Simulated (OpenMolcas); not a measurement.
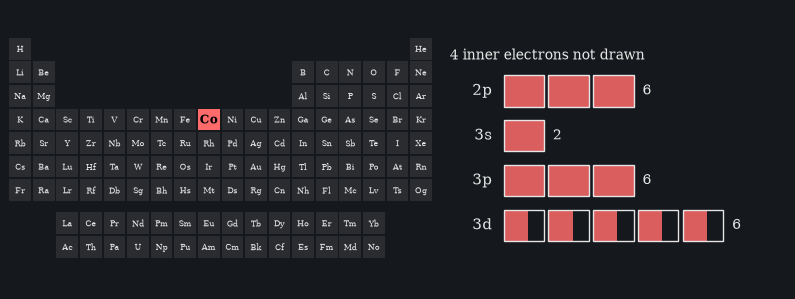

Left, the place of cobalt in the periodic table; right, the outer shells of the leading configuration of the lowest level: a box for each of the 2l + 1 orbitals, shaded by the share of the shell that is filled, with the electron count at the right.

## Co³⁺: multiconfigurational calculation (part 1 of 2)

Co³⁺, among 6 point charges of −2 e at 2.02 Å, octahedron (Oh), whose field is part of the energies. Computed at this level: state-averaged CASSCF, active space 6 electrons in the shell 3d, basis ANO-RCC-VDZP, DKH2 scalar Hamiltonian, spin-orbit coupling by RASSI with atomic mean-field integrals (OpenMolcas).

**Key numbers**

- outcome: converged
- energy of the lowest spin-free term: −1399.28467 hartree
- energy of the lowest spin-orbit level: −1399.28710 hartree
- largest spread among components of a term: 0.0 cm⁻¹
- hardware: 1 CPU thread, shared host
- wall time: 24 s

**Notes**

Without dynamic correlation the splittings between terms come out too large, often by 20 to 50 %. Limits: point charges lack covalency, field too small at true ligand charges; small active space favours high spin, ground spin may be wrong.

**Input file**
```
&GATEWAY
Coord
1

Co 0.0 0.0 0.0
Basis=ANO-RCC-VDZP
Group=XYZ
NoMove
AngMom=0.0 0.0 0.0
AMFI
XField
3 Angstrom 0
2.020000 0.000000 0.000000 -2.000000
0.000000 2.020000 0.000000 -2.000000
0.000000 0.000000 2.020000 -2.000000
&SEWARD
&RASSCF
FileOrb=start.orb
Symmetry=1
Spin=5
nActEl=6 0 0
Inactive=3 6
Ras2=5 0
CIRoot=5 5 1
SDav=5
CIMx=300
Iter=120 100
PrWF=0.3
OrbListing=Nothing
MaxOrb=0
>>> COPY $Project.JobIph JOB001
&RASSCF
FileOrb=start.orb
Symmetry=1
Spin=3
nActEl=6 0 0
Inactive=3 6
Ras2=5 0
CIRoot=45 45 1
SDav=45
CIMx=300
Iter=120 100
PrWF=0.3
OrbListing=Nothing
MaxOrb=0
>>> COPY $Project.JobIph JOB002
&RASSCF
FileOrb=start.orb
Symmetry=1
Spin=1
nActEl=6 0 0
Inactive=3 6
Ras2=5 0
CIRoot=50 50 1
SDav=50
CIMx=300
Iter=120 100
PrWF=0.3
OrbListing=Nothing
MaxOrb=0
>>> COPY $Project.JobIph JOB003
&RASSI
NrOfJobIphs=3 5 45 50
1 2 3 4 5
1 2 3 4 5 6 7 8 9 10 11 12 13 14 15 16 17 18 19 20 21 22 23 24 25 26 27
28 29 30 31 32 33 34 35 36 37 38 39 40 41 42 43 44 45
1 2 3 4 5 6 7 8 9 10 11 12 13 14 15 16 17 18 19 20 21 22 23 24 25 26 27
28 29 30 31 32 33 34 35 36 37 38 39 40 41 42 43 44 45 46 47 48 49 50
IphNames
JOB001
JOB002
JOB003
EJob
SpinOrbit
DIPRint=1.0
SOCoupling=1000.0
Subsets=2
Property=9
'ANGMOM' 1 'ANGMOM' 2 'ANGMOM' 3 'MLTPL  1' 1 'MLTPL  1' 2 'MLTPL  1' 3
'AMFI' 1 'AMFI' 2 'AMFI' 3
SOProperty=3
'ANGMOM' 1 'ANGMOM' 2 'ANGMOM' 3
```

The file start.orb holds starting orbitals from an earlier step. A driver script formed the levels outside the program, from RASSI's spin-orbit matrix and the active-space energies, averaged over the components of each term or state.

Launched with:
```bash
OMP_NUM_THREADS=1 MOLCAS_MEM=1689 MOLCAS_PROJECT=a pymolcas a.inp > a.log  # once for each step of the input, in one work folder
```

**Log (extracts)**
```
--- SEWARD ---
Basis set label: CO.ANO-RCC...5S4P2D1F.

      Electronic valence basis set:
      ------------------
      Associated Effective Charge  27.000000 au
      Associated Actual Charge     27.000000 au
      Nuclear Model: Point charge

      Shell  nPrim  nBasis  Cartesian Spherical Contaminant
         s      21       5        X
         p      15       4        X
         d      10       2                 X
         f       6       1                 X
                  Relativistic Douglas-Kroll-Hess integrals:
                    - DKH order of Hamiltonian: 2
                    - DKH order of Properties : 0
                  Atomic mean-field integrals
--- RASSCF ---
Wave function specifications:
      -----------------------------

      Number of closed shell electrons          18
      Number of electrons in active shells       6
      Max number of holes in RAS1 space          0
      Max nr of electrons in RAS3 space          0
      Number of inactive orbitals                9
      Number of active orbitals                  5
      Number of secondary orbitals              20
      Spin quantum number                      2.0
      State symmetry                             1
Orbital specifications:
      -----------------------

      Symmetry species                           1   2
                                                ag  au
      Frozen orbitals                            0   0
      Inactive orbitals                          3   6
      Active orbitals                            5   0
      RAS1 orbitals                              0   0
      RAS2 orbitals                              5   0
      RAS3 orbitals                              0   0
      Secondary orbitals                         7  13
      Deleted orbitals                           0   0
      Number of basis functions                 15  19
      Number of CSFs                             5
      Number of root(s) required                 5
      Iter CI   SX   CI       RASSCF       Energy    max ROT     max BLB   max BLB  Level Ln srch  Step   QN
          iter iter root      energy       change     param      element    value   shift minimum  type update
 Nr of preliminary CI iterations:   1
      Total energies have been shifted. Add                -1000.00 au
        1   1    6    0  -398.94556723    0.00E+00  -1.62E-01*   6  13 1  5.06E-01*  0.25   0.00    SX    NO
        2   1    5    0  -399.24127074   -2.96E-01* -3.95E-02    6  12 2  3.12E-01*  0.68   0.00    SX    NO
        3   1    5    0  -399.27444889   -3.32E-02* -1.77E-02    6  12 2 -5.78E-02*  0.53   0.00    SX    NO
        4   1    5    0  -399.27750483   -3.06E-03*  5.66E-03    6  12 2  3.33E-02*  0.58   0.00    SX    NO
        5   1    5    0  -399.27795853   -4.54E-04* -1.69E-03    6  12 2 -9.80E-03*  0.56   0.74    QN   YES
        6   1    4    0  -399.27802862   -7.01E-05* -1.61E-04    8  15 1  4.51E-04*  0.57   1.01    QN   YES
        7   1    3    0  -399.27802888   -2.56E-07* -6.17E-05    8  15 1  1.17E-04*  0.57   1.38    QN   YES
        8   1    3    0  -399.27802890   -2.34E-08* -2.85E-06    5  12 1 -7.53E-06   0.57   1.01    QN   YES
        9   1    3    0  -399.27802890   -1.16E-10  -1.24E-06    6  12 2 -2.94E-06   0.57   1.47    QN   YES
      Convergence after  9 iterations
       10   1    3    0  -399.27802890   -1.48E-11  -1.24E-06    5   8 2  1.13E-07   0.57   1.47    QN   YES
      Natural orbitals and occupation numbers for root  1
      sym 1:   1.000000   1.000000   1.000000   2.000000   1.000000
      Natural orbitals and occupation numbers for root  2
      sym 1:   1.000000   2.000000   1.000000   1.000000   1.000000
      Natural orbitals and occupation numbers for root  3
      sym 1:   2.000000   1.000000   1.000000   1.000000   1.000000
::    RASSCF root number  1 Total energy:  -1399.28467240
::    RASSCF root number  2 Total energy:  -1399.28467240
::    RASSCF root number  3 Total energy:  -1399.28467240
::    RASSCF root number  4 Total energy:  -1399.26806365
::    RASSCF root number  5 Total energy:  -1399.26806365
--- RASSCF ---
Wave function specifications:
      -----------------------------

      Number of closed shell electrons          18
      Number of electrons in active shells       6
      Max number of holes in RAS1 space          0
      Max nr of electrons in RAS3 space          0
      Number of inactive orbitals                9
      Number of active orbitals                  5
      Number of secondary orbitals              20
      Spin quantum number                      1.0
      State symmetry                             1
Orbital specifications:
      -----------------------

      Symmetry species                           1   2
                                                ag  au
      Frozen orbitals                            0   0
      Inactive orbitals                          3   6
      Active orbitals                            5   0
      RAS1 orbitals                              0   0
      RAS2 orbitals                              5   0
      RAS3 orbitals                              0   0
      Secondary orbitals                         7  13
      Deleted orbitals                           0   0
      Number of basis functions                 15  19
      Number of CSFs                            45
      Number of root(s) required                45
      Iter CI   SX   CI       RASSCF       Energy    max ROT     max BLB   max BLB  Level Ln srch  Step   QN
          iter iter root      energy       change     param      element    value   shift minimum  type update
 Nr of preliminary CI iterations:   1
      Total energies have been shifted. Add                -1000.00 au
        1   1    3    0  -399.09885338    0.00E+00   7.72E-03    8  15 1 -2.17E-02*  0.57   0.00    SX    NO
        2   1    5    0  -399.09958002   -7.27E-04* -1.29E-03    6  10 2 -1.61E-02*  0.55   0.00    SX    NO
        3   1    4    0  -399.09965482   -7.48E-05* -8.93E-04    8  15 1 -2.49E-03*  0.55   0.00    SX    NO
        4   1    4    0  -399.09966388   -9.06E-06* -2.29E-04    6  10 2 -1.87E-03*  0.55   0.00    SX    NO
        5   1    4    0  -399.09966507   -1.19E-06* -8.57E-05    6  10 2  4.39E-04*  0.55   0.74    QN   YES
        6   1    3    0  -399.09966526   -1.94E-07*  9.34E-06    6  10 2 -3.58E-05   0.55   1.04    QN   YES
        7   1    3    0  -399.09966527   -2.09E-09  -2.01E-06    6  10 2 -1.15E-05   0.55   1.24    QN   YES
      Convergence after  7 iterations
        8   1    3    0  -399.09966527   -1.03E-10  -2.01E-06    8  15 1  5.04E-07   0.55   1.24    QN   YES
      Natural orbitals and occupation numbers for root  1
      sym 1:   1.757803   1.319888   0.831413   1.595019   0.495877
      Natural orbitals and occupation numbers for root  2
      sym 1:   1.757023   0.446218   0.882964   1.633931   1.279864
      Natural orbitals and occupation numbers for root  3
      sym 1:   0.955595   1.224713   0.376954   1.686683   1.756055
::    RASSCF root number  1 Total energy:  -1399.17354357
::    RASSCF root number  2 Total energy:  -1399.17354357
::    RASSCF root number  3 Total energy:  -1399.17354357
::    RASSCF root number  4 Total energy:  -1399.16813861
::    RASSCF root number  5 Total energy:  -1399.16813861
::    RASSCF root number  6 Total energy:  -1399.16813861
::    RASSCF root number  7 Total energy:  -1399.16193627
::    RASSCF root number  8 Total energy:  -1399.16193627
::    RASSCF root number  9 Total energy:  -1399.16193627
::    RASSCF root number 10 Total energy:  -1399.15734403
::    RASSCF root number 11 Total energy:  -1399.15734403
::    RASSCF root number 12 Total energy:  -1399.15015445
::    RASSCF root number 13 Total energy:  -1399.15015445
::    RASSCF root number 14 Total energy:  -1399.15015445
::    RASSCF root number 15 Total energy:  -1399.14497558
::    RASSCF root number 16 Total energy:  -1399.14497558
::    RASSCF root number 17 Total energy:  -1399.14497558
::    RASSCF root number 18 Total energy:  -1399.13971845
::    RASSCF root number 19 Total energy:  -1399.13936822
::    RASSCF root number 20 Total energy:  -1399.13936822
::    RASSCF root number 21 Total energy:  -1399.13936822
::    RASSCF root number 22 Total energy:  -1399.13622907
::    RASSCF root number 23 Total energy:  -1399.13622907
::    RASSCF root number 24 Total energy:  -1399.13622907
::    RASSCF root number 25 Total energy:  -1399.12953001
::    RASSCF root number 26 Total energy:  -1399.12953001
::    RASSCF root number 27 Total energy:  -1399.12281660
::    RASSCF root number 28 Total energy:  -1399.12148505
::    RASSCF root number 29 Total energy:  -1399.12148505
::    RASSCF root number 30 Total energy:  -1399.12148505
--- RASSCF ---
Wave function specifications:
      -----------------------------

      Number of closed shell electrons          18
      Number of electrons in active shells       6
      Max number of holes in RAS1 space          0
      Max nr of electrons in RAS3 space          0
      Number of inactive orbitals                9
      Number of active orbitals                  5
      Number of secondary orbitals              20
      Spin quantum number                      0.0
      State symmetry                             1
Orbital specifications:
      -----------------------

      Symmetry species                           1   2
                                                ag  au
      Frozen orbitals                            0   0
      Inactive orbitals                          3   6
      Active orbitals                            5   0
      RAS1 orbitals                              0   0
      RAS2 orbitals                              5   0
      RAS3 orbitals                              0   0
      Secondary orbitals                         7  13
      Deleted orbitals                           0   0
      Number of basis functions                 15  19
      Number of CSFs                            50
      Number of root(s) required                50
      Iter CI   SX   CI       RASSCF       Energy    max ROT     max BLB   max BLB  Level Ln srch  Step   QN
          iter iter root      energy       change     param      element    value   shift minimum  type update
 Nr of preliminary CI iterations:   1
      Total energies have been shifted. Add                -1000.00 au
        1   1    3    0  -399.01088875    0.00E+00   3.82E-03    6  13 1 -1.07E-02*  0.55   0.00    SX    NO
        2   1    5    0  -399.01106894   -1.80E-04*  6.49E-04    4  12 2 -8.12E-03*  0.54   0.00    SX    NO
        3   1    4    0  -399.01108806   -1.91E-05* -4.55E-04    6  13 1 -1.28E-03*  0.54   0.00    SX    NO
        4   1    4    0  -399.01109046   -2.40E-06*  1.22E-04    4  12 2 -9.69E-04*  0.54   0.00    SX    NO
        5   1    4    0  -399.01109080   -3.31E-07* -4.41E-05    4  12 2  2.44E-04*  0.54   0.74    QN   YES
        6   1    3    0  -399.01109085   -5.64E-08*  4.05E-06    4  12 2 -1.82E-05   0.54   1.03    QN   YES
        7   1    3    0  -399.01109085   -4.91E-10   9.15E-07    4  12 2 -5.79E-06   0.54   1.26    QN   YES
      Convergence after  7 iterations
        8   1    3    0  -399.01109085   -2.43E-11   9.15E-07    6  13 1  1.85E-07   0.54   1.26    QN   YES
      Natural orbitals and occupation numbers for root  1
      sym 1:   1.878334   0.182499   0.182499   1.878334   1.878334
      Natural orbitals and occupation numbers for root  2
      sym 1:   1.813696   1.103106   0.259260   1.918367   0.905571
      Natural orbitals and occupation numbers for root  3
      sym 1:   1.857717   1.059732   0.219455   1.917711   0.945386
::    RASSCF root number  1 Total energy:  -1399.12674810
::    RASSCF root number  2 Total energy:  -1399.11842482
::    RASSCF root number  3 Total energy:  -1399.11842482
::    RASSCF root number  4 Total energy:  -1399.11842482
::    RASSCF root number  5 Total energy:  -1399.11026837
::    RASSCF root number  6 Total energy:  -1399.11026837
::    RASSCF root number  7 Total energy:  -1399.11026837
::    RASSCF root number  8 Total energy:  -1399.10205436
::    RASSCF root number  9 Total energy:  -1399.10205436
::    RASSCF root number 10 Total energy:  -1399.09873204
::    RASSCF root number 11 Total energy:  -1399.09853530
::    RASSCF root number 12 Total energy:  -1399.09744910
::    RASSCF root number 13 Total energy:  -1399.09744910
::    RASSCF root number 14 Total energy:  -1399.09744910
::    RASSCF root number 15 Total energy:  -1399.09478609
::    RASSCF root number 16 Total energy:  -1399.09478609
::    RASSCF root number 17 Total energy:  -1399.09478609
::    RASSCF root number 18 Total energy:  -1399.08902565
::    RASSCF root number 19 Total energy:  -1399.08902565
::    RASSCF root number 20 Total energy:  -1399.08226634
::    RASSCF root number 21 Total energy:  -1399.08226634
::    RASSCF root number 22 Total energy:  -1399.08226634
::    RASSCF root number 23 Total energy:  -1399.06004972
::    RASSCF root number 24 Total energy:  -1399.05455172
::    RASSCF root number 25 Total energy:  -1399.05455172
::    RASSCF root number 26 Total energy:  -1399.05455172
::    RASSCF root number 27 Total energy:  -1399.03992640
::    RASSCF root number 28 Total energy:  -1399.03992640
::    RASSCF root number 29 Total energy:  -1399.01494586
::    RASSCF root number 30 Total energy:  -1399.01192127
```

(Continued in part 2.)
